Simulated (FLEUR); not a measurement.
**How the basis cutoff moves the magnetism of MnSe**

Two starts of MnSe are run at each rung of the basis cutoff. Which rung is enough?

Calculated with FLEUR MaX-R8.1; PBE with U = 3.2 eV on Mn d; all-electron FLAPW, Dirac cores, scalar-relativistic bands.

The database entry behind the starting cell is an old determination (1938), so it need not match the best structure at ambient conditions.

## (1) The structure

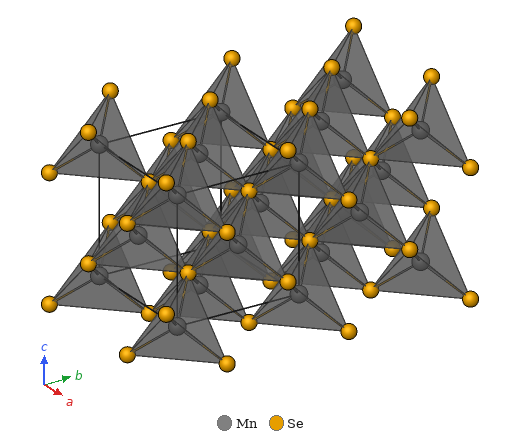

The starting structure, seen from a free direction (manganese grey, selenium orange). 1×2×1 cells are drawn. This picture shows the conventional cell, with its axes. Some periodic images of atoms are drawn too.

## (2) Rung 1 (Kmax 2.16 1/bohr), start ferro +

The ladder starts at a small basis and climbs, to see from where on the results stand still.

inpgen writes inp.xml from crystal.txt; cutoffs, mixing, functional, smearing and local orbitals are then set in the file. The k list default-1 (kpts.xml, not shown) is a Γ-centred 6×6×6 mesh; where the ranks do not divide the number of points, some are split in two of half the weight.

inp.xml reads:

```
<?xml version="1.0" encoding="UTF-8" standalone="no"?>
<fleurInput fleurInputVersion="0.39">
   <comment>
      MnSe
   </comment>
   <calculationSetup>
      <cutoffs Kmax="2.16" Gmax="6.5" GmaxXC="6.5" numbands="0"/>
      <scfLoop itmax="130" minDistance="0.0001" maxIterBroyd="15" imix="Anderson" alpha="0.05" precondParam="0.0" spinf="2.0" sdNocoIR="T"/>
      <coreElectrons ctail="T" frcor="F" kcrel="0" coretail_lmax="0"/>
      <xcFunctional name="pbe" relativisticCorrections="F"/>
      <magnetism jspins="2"/>
      <soc l_soc="F" theta="0.0" phi="0.0" spav="F"/>
      <expertModes spex="0" secvar="F"/>
      <geometryOptimization l_f="F" forcealpha="1.0" forcemix="BFGS" epsdisp="0.00001" epsforce="0.00001"/>
      <ldaU l_linMix="F" mixParam="0.05" spinf="1.0"/>
   </calculationSetup>
   <cell>
      <bzIntegration valenceElectrons="31.0" mode="hist" fermiSmearingEnergy="0.00183747">
         <kPointListSelection listName="default-1"/>
         <xi:include xmlns:xi="http://www.w3.org/2001/XInclude" href="kpts.xml"> </xi:include>
      </bzIntegration>
      <xi:include xmlns:xi="http://www.w3.org/2001/XInclude" href="sym.xml"> </xi:include>
      <bulkLattice scale="1.0">
         <bravaisMatrix>
            <row-1>    0.0000000000000000     5.4991030225859996     5.4991030225859996</row-1>
            <row-2>    5.4991030225859996     0.0000000000000000     5.4991030225859996</row-2>
            <row-3>    5.4991030225859996     5.4991030225859996     0.0000000000000000</row-3>
         </bravaisMatrix>
      </bulkLattice>
   </cell>
   <atomSpecies>
      <species name="Manganese 4.500" element="Mn" atomicNumber="25">
         <mtSphere radius="2.32" gridPoints="767" logIncrement="0.016"/>
         <atomicCutoffs lmax="8" lnonsphr="6"/>
         <electronConfig flipSpins="F">
            <coreConfig>(1s1/2) (2s1/2) (2p1/2) (2p3/2)</coreConfig>
            <valenceConfig>(3s1/2) (3p1/2) (3p3/2) (4s1/2) (3d3/2) (3d5/2)</valenceConfig>
            <stateOccupation state="(3d3/2)" spinUp="1.75" spinDown="0.25"/>
            <stateOccupation state="(3d5/2)" spinUp="3.0" spinDown="0.0"/>
         </electronConfig>
         <energyParameters s="4" p="4" d="3" f="4"/>
         <ldaU l="2" U="3.2" J="0.0" l_amf="F"/>
         <lo type="SCLO" l="0" n="3" eDeriv="0"/>
         <lo type="SCLO" l="1" n="3" eDeriv="0"/>
      </species>
      <species name="Selenium (Se)" element="Se" atomicNumber="34">
         <mtSphere radius="2.32" gridPoints="767" logIncrement="0.016"/>
         <atomicCutoffs lmax="8" lnonsphr="6"/>
         <electronConfig flipSpins="F">
            <coreConfig>(1s1/2) (2s1/2) (2p1/2) (2p3/2) (3s1/2) (3p1/2) (3p3/2)</coreConfig>
            <valenceConfig>(4s1/2) (3d3/2) (3d5/2) (4p1/2) (4p3/2)</valenceConfig>
            <stateOccupation state="(4p1/2)" spinUp="0.666667" spinDown="0.666667"/>
            <stateOccupation state="(4p3/2)" spinUp="1.333333" spinDown="1.333333"/>
         </electronConfig>
         <energyParameters s="4" p="4" d="3" f="4"/>
      </species>
   </atomSpecies>
   <atomGroups>
      <atomGroup species="Manganese 4.500">
         <relPos label="                   1">.0000000000 .0000000000 .0000000000</relPos>
         <force calculate="T" relaxXYZ="TTT"/>
      </atomGroup>
      <atomGroup species="Selenium (Se)">
         <relPos label="                   2">1.000/4.000 1.000/4.000 1.000/4.000</relPos>
         <force calculate="T" relaxXYZ="TTT"/>
      </atomGroup>
   </atomGroups>
   <output dos="F" band="F" slice="F">
      <bandDOS minEnergy="-.5*Htr" maxEnergy="0.5*Htr" sigma="0.015" storeEVData="T"/>
      <plotting iplot="0" polar="F">
         <plot TwoD="T" vec1="  1.0  0.0  0.0" vec2="  0.0  1.0  0.0" vec3="  0.0  0.0  1.0" zero="  0.0  0.0  0.0" file="plot"/>
      </plotting>
      <moessbauerParams electricFieldGradient="F" isomerShift="F" coreHyperfine="F" valenceHyperfine="F"/>
   </output>
</fleurInput>
```

crystal.txt reads:

```
MnSe
&input film=F cartesian=F /
0.00000000000  2.91000000000  2.91000000000
2.91000000000  0.00000000000  2.91000000000
2.91000000000  2.91000000000  0.00000000000
1.8897261246
1.0 1.0 1.0

2
25 0.00000000000  0.00000000000  0.00000000000 : 4.500
34 0.25000000000  0.25000000000  0.25000000000

&kpt div1=6 div2=6 div3=6 gamma=T /
```

On the command line:

```sh
OMP_NUM_THREADS=1 inpgen -f crystal.txt > inpgen.log  # inp.xml is then edited as shown
OMP_NUM_THREADS=1 mpirun -n 4 fleur_MPI > fleur.log
```

Log:

```text
Welcome to FLEUR        (www.flapw.de)
      MaX-Release 8.1          (www.max-centre.eu)

 ========== k-point set info ==========
 Selected k-point list: default-1
 k-point list type: mesh
 6 x 6 x 6
 Number of k points: 16

 ------------Calculation Setup---------------------------
 Number of MPI-tasks      :            4
 Number of PE/node        :            4
 Number of OMP-threads    :            1
 k-points in parallel     :            4
 pe's per k-point         :            1
 No of k-point loops      :            4
 Eigenvalue solver        :       lapack
 Number of basis functions:           76
 Approximate size of matrices (H+S) per k-point:         0.000 GB
 --------------------------------------------------------
 no density matrix found ... skipping LDA+U
 Reset of history
 Iteration:     1   Distance:      22.90539141 me/bohr^3
 Iteration:     2   Distance:      18.53607058 me/bohr^3
 Iteration:     3   Distance:      15.88388669 me/bohr^3
 Iteration:     4   Distance:       6.96883607 me/bohr^3
 Iteration:     5   Distance:       5.66554466 me/bohr^3
 Iteration:     6   Distance:       3.03420051 me/bohr^3
 Iteration:     7   Distance:       1.55141590 me/bohr^3
 Iteration:     8   Distance:       0.76802946 me/bohr^3
 Iteration:     9   Distance:       0.14714274 me/bohr^3
 Iteration:    10   Distance:       0.11127802 me/bohr^3
 Iteration:    11   Distance:       0.04532756 me/bohr^3
 Iteration:    12   Distance:       0.05199478 me/bohr^3
 Iteration:    13   Distance:       0.00784507 me/bohr^3
 Iteration:    14   Distance:       0.00592183 me/bohr^3
 Iteration:    15   Distance:       0.00051032 me/bohr^3
 Iteration:    16   Distance:       0.00041502 me/bohr^3
 Iteration:    17   Distance:       0.00039686 me/bohr^3
 Iteration:    18   Distance:       0.00024847 me/bohr^3
 Iteration:    19   Distance:       0.00006497 me/bohr^3

 ********************************************************************
 Run finished successfully
 Stop message:
   all done
 ********************************************************************

--- out.xml (last complete iteration) ---
<iteration numberForCurrentRun="   19" overallNumber="   19">
         [... left out ...]
         <bandgap value="0.2397826907" units="eV"/>
         <sumValenceSingleParticleEnergies value="-34.5568955282" units="Htr"/>
         <FermiEnergy value="0.1263548011" units="Htr"/>
         <valenceDensity>
            <mtCharges spin="1">
               <mtCharge atomType="1" total="8.5238458" s="1.1872595" p="3.1580260" d="4.1581864" f="0.0146625"/>
               <mtCharge atomType="2" total="7.1994663" s="0.7806042" p="1.3985940" d="4.9722573" f="0.0327045"/>
            </mtCharges>
            <mtCharges spin="2">
               <mtCharge atomType="1" total="4.5372655" s="1.1159179" p="3.0785075" d="0.3296700" f="0.0095568"/>
               <mtCharge atomType="2" total="7.0300104" s="0.7655722" p="1.2939074" d="4.9657739" f="0.0026612"/>
            </mtCharges>
            <spinDependentCharge spin="1" total="17.9973418" interstitial="2.2740297" mtSpheres="15.7233121"/>
            <spinDependentCharge spin="2" total="13.0026582" interstitial="1.4353823" mtSpheres="11.5672758"/>
            <totalCharge value="31.0000000000"/>
         </valenceDensity>
         [... left out ...]
         <magneticMomentsInMTSpheres units="muBohr">
            <globalMagMoment atomType="1" vec="0.00000   0.00000   3.98658"/>
            <localMagMoment atomType="1" vec="0.00000   0.00000   3.98658"/>
            <globalMagMoment atomType="2" vec="0.00000   0.00000   0.16946"/>
            <localMagMoment atomType="2" vec="0.00000   0.00000   0.16946"/>
         </magneticMomentsInMTSpheres>
         [... left out ...]
         <totalEnergy value="    -3588.1230745343" units="Htr">
            <sumOfEigenvalues value="    -2092.8372039899">
               <coreElectrons value="-2058.2803084617"/>
               <valenceElectrons value="-34.5568955282"/>
            </sumOfEigenvalues>
            <densityCoulombPotentialIntegral value="-5571.7687324496"/>
            <densityEffectivePotentialIntegral value="-5753.8120461298"/>
            <chargeDenXCDenIntegral value="-140.0498964210"/>
            <FockExchangeEnergyValence value="0.0000000000"/>
            <FockExchangeEnergyCore value="0.0000000000"/>
         [... left out ...]
            <dftUCorrection value="-0.2049631614"/>
            <tkbTimesEntropy value="0.0000389660"/>
            <freeEnergy value="-3588.1231135003"/>
            <extrapolationTo0K value="-3588.1230940173"/>
         </totalEnergy>
         [... left out ...]
         <ldaUDensityMatrixConvergence>
            <distance spin="1" distance="0.000000"/>
            <distance spin="2" distance="0.000001"/>
         </ldaUDensityMatrixConvergence>
         <densityConvergence units="me/bohr^3">
            <chargeDensity spin="1" distance="0.0000350763"/>
            <chargeDensity spin="2" distance="0.0000329680"/>
            <overallChargeDensity distance="0.0000649695"/>
            <spinDensity distance="0.0000203330"/>
         </densityConvergence>
      </iteration>
```

Run time: 8.6 s. Hardware: 4 MPI ranks of Arm Neoverse N1, shared host; peak memory 0.16 GiB; 34 s of CPU time.

Spin moment in the muffin-tin sphere by atom:

| atom | spin moment in the muffin-tin sphere (μB) |
| --- | --- |
| Mn1 | 3.99 |
| Se2 | 0.17 |

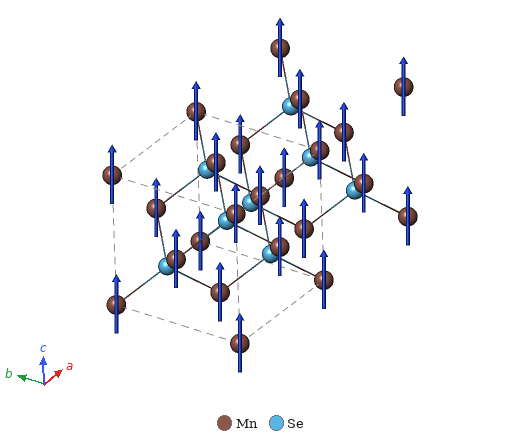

Spin moment in the muffin-tin sphere as arrows, the longest 3.99 μB. Up and down stand for the sign. Arrows give size and sign along the axis of quantisation, drawn up and down the page. Bonds to atoms that aren't drawn are left out. 2×1×1 conventional cells are drawn. Some periodic images of atoms are drawn too.

This step gave:

```yaml
free_energy: -97637.8039 eV
program_s_band_gap_on_this_mesh_in_a_metal_only_a_level_spacing: 0.2398 eV
magnetization: 4.995 μB
final_state: ferromagnetic
```

After 19 cycles the largest moment stands at 3.99 μB.

## (3) Rung 1 (Kmax 2.16 1/bohr), start antiferro q=(0,0,1/2) +-

The second start gives the energy difference between the two end states, the quantity that is followed up the ladder. Its q is in fractions of the primitive cell's reciprocal vectors.

The k list default-1 (kpts.xml, not shown) is a Γ-centred 6×6×3 mesh.

Edit inp.xml of step 2 so:

```diff
@@ -17,3 +17,3 @@
    <cell>
-      <bzIntegration valenceElectrons="31.0" mode="hist" fermiSmearingEnergy="0.00183747">
+      <bzIntegration valenceElectrons="62.0" mode="hist" fermiSmearingEnergy="0.00183747">
          <kPointListSelection listName="default-1"/>
@@ -26,3 +26,3 @@
             <row-2>    5.4991030225859996     0.0000000000000000     5.4991030225859996</row-2>
-            <row-3>    5.4991030225859996     5.4991030225859996     0.0000000000000000</row-3>
+            <row-3>   10.9982060451719992    10.9982060451719992     0.0000000000000000</row-3>
          </bravaisMatrix>
@@ -39,2 +39,16 @@
             <stateOccupation state="(3d5/2)" spinUp="3.0" spinDown="0.0"/>
+         </electronConfig>
+         <energyParameters s="4" p="4" d="3" f="4"/>
+         <ldaU l="2" U="3.2" J="0.0" l_amf="F"/>
+         <lo type="SCLO" l="0" n="3" eDeriv="0"/>
+         <lo type="SCLO" l="1" n="3" eDeriv="0"/>
+      </species>
+      <species name="Manganese -4.500" element="Mn" atomicNumber="25">
+         <mtSphere radius="2.32" gridPoints="767" logIncrement="0.016"/>
+         <atomicCutoffs lmax="8" lnonsphr="6"/>
+         <electronConfig flipSpins="F">
+            <coreConfig>(1s1/2) (2s1/2) (2p1/2) (2p3/2)</coreConfig>
+            <valenceConfig>(3s1/2) (3p1/2) (3p3/2) (4s1/2) (3d3/2) (3d5/2)</valenceConfig>
+            <stateOccupation state="(3d3/2)" spinUp="0.25" spinDown="1.75"/>
+            <stateOccupation state="(3d5/2)" spinUp="0.0" spinDown="3.0"/>
          </electronConfig>
@@ -62,4 +76,12 @@
       </atomGroup>
+      <atomGroup species="Manganese -4.500">
+         <relPos label="                   2">.0000000000 .0000000000 1.000/2.000</relPos>
+         <force calculate="T" relaxXYZ="TTT"/>
+      </atomGroup>
       <atomGroup species="Selenium (Se)">
-         <relPos label="                   2">1.000/4.000 1.000/4.000 1.000/4.000</relPos>
+         <relPos label="                   3">1.000/4.000 1.000/4.000 1.000/8.000</relPos>
+         <force calculate="T" relaxXYZ="TTT"/>
+      </atomGroup>
+      <atomGroup species="Selenium (Se)">
+         <relPos label="                   4">1.000/4.000 1.000/4.000 -3.000/8.000</relPos>
          <force calculate="T" relaxXYZ="TTT"/>
```

crystal.txt reads:

```
MnSe
&input film=F cartesian=F /
0.00000000000  2.91000000000  2.91000000000
2.91000000000  0.00000000000  2.91000000000
5.82000000000  5.82000000000  0.00000000000
1.8897261246
1.0 1.0 1.0

4
25 0.00000000000  0.00000000000  0.00000000000 : 4.500
25 0.00000000000  0.00000000000  0.50000000000 : -4.500
34 0.25000000000  0.25000000000  0.12500000000
34 0.25000000000  0.25000000000  0.62500000000

&kpt div1=6 div2=6 div3=3 gamma=T /
```

Log:

```text
[banner, memory and clock lines left out]
Welcome to FLEUR        (www.flapw.de)
      MaX-Release 8.1          (www.max-centre.eu)

 ========== k-point set info ==========
 Selected k-point list: default-1
 k-point list type: mesh
 0 x 0 x 0
 Number of k points: 36

 [... set-up left out ...]
 no density matrix found ... skipping LDA+U
 Reset of history
 Iteration:     1   Distance:      22.22981820 me/bohr^3
 Iteration:     2   Distance:      18.35931083 me/bohr^3
 Iteration:     3   Distance:      15.69182331 me/bohr^3
 Iteration:     4   Distance:       7.02100510 me/bohr^3
 Iteration:     5   Distance:       6.07186232 me/bohr^3
 Iteration:     6   Distance:       3.35836545 me/bohr^3
 Iteration:     7   Distance:       2.49431325 me/bohr^3
 Iteration:     8   Distance:       0.92973335 me/bohr^3
[... lines left out ...]
 Iteration:    15   Distance:       0.00297913 me/bohr^3
 Iteration:    16   Distance:       0.00049517 me/bohr^3
 Iteration:    17   Distance:       0.00046141 me/bohr^3
 Iteration:    18   Distance:       0.00028443 me/bohr^3
 Iteration:    19   Distance:       0.00016484 me/bohr^3
 Iteration:    20   Distance:       0.00007665 me/bohr^3

 ********************************************************************
 Run finished successfully
 Stop message:
   all done
 ********************************************************************

--- out.xml (last complete iteration) ---
<iteration numberForCurrentRun="   20" overallNumber="   20">
         [... left out ...]
         <bandgap value="0.5812590219" units="eV"/>
         <sumValenceSingleParticleEnergies value="-69.0276284772" units="Htr"/>
         <FermiEnergy value="0.1309824202" units="Htr"/>
         [... left out ...]
         <magneticMomentsInMTSpheres units="muBohr">
            <globalMagMoment atomType="1" vec="0.00000   0.00000   3.83332"/>
            <globalMagMoment atomType="2" vec="0.00000   0.00000  -3.83333"/>
            <globalMagMoment atomType="3" vec="0.00000   0.00000   0.06788"/>
            <globalMagMoment atomType="4" vec="0.00000   0.00000  -0.06787"/>
         </magneticMomentsInMTSpheres>
         [... left out ...]
         <totalEnergy value="    -7176.2561728654" units="Htr">
            <sumOfEigenvalues value="    -4185.5575565044">
               <coreElectrons value="-4116.5299280271"/>
               <valenceElectrons value="-69.0276284772"/>
            </sumOfEigenvalues>
         [... left out ...]
            <freeEnergy value="-7176.2561762434"/>
            <extrapolationTo0K value="-7176.2561745544"/>
         </totalEnergy>
         [... left out ...]
         <ldaUDensityMatrixConvergence>
            <distance spin="1" distance="0.000003"/>
            <distance spin="2" distance="0.000003"/>
         </ldaUDensityMatrixConvergence>
         <densityConvergence units="me/bohr^3">
            <chargeDensity spin="1" distance="0.0000408642"/>
            <chargeDensity spin="2" distance="0.0000421212"/>
            <overallChargeDensity distance="0.0000766530"/>
            <spinDensity distance="0.0000318197"/>
         </densityConvergence>
      </iteration>
```

Elapsed: 35 s, on 4 MPI ranks; peak memory 0.41 GiB; 2.3 min of CPU time.

Spin moment in the muffin-tin sphere by atom:

| atom | spin moment in the muffin-tin sphere (μB) |
| --- | --- |
| Mn1 | 3.83 |
| Mn2 | -3.83 |
| Se3 | 0.07 |
| Se4 | -0.07 |

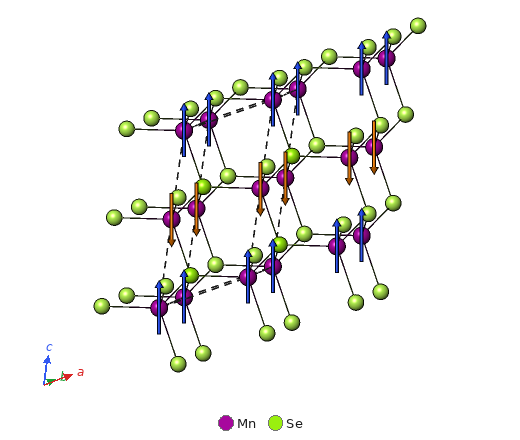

Spin moment in the muffin-tin sphere as arrows, the longest 3.83 μB. Up and down stand for the sign. Arrows give size and sign along the axis of quantisation, drawn up and down the page. The two directions have two colours. 2×1×1 cells are drawn. Some periodic images of atoms are drawn too.

Numbers from this step:

```yaml
free_energy: -195275.8786 eV
program_s_band_gap_on_this_mesh_in_a_metal_only_a_level_spacing: 0.5813 eV
magnetization: 0 μB
final_state: antiferromagnetic
```

This start lies -135.4 meV a seeded atom from the first; its largest moment is 3.83 μB.

[end of part 1 of 4]

[Logs and program files are shortened in this print: banners, set-up blocks, solver, clock and traceback lines can be left out without a mark of their own.]

[Logs are printed without paths, hosts, clocks, repeated set-up lines and the standing remarks that a program may print on its own settings, such as how far it seeks lower states.]

[Hosts, paths, dates, database ids (printed as entryN), source tags and the programs' standing remarks are cut or masked in the printed files.]

[Where a cell is said to come from a database of computed structures, the database is the Materials Project.]
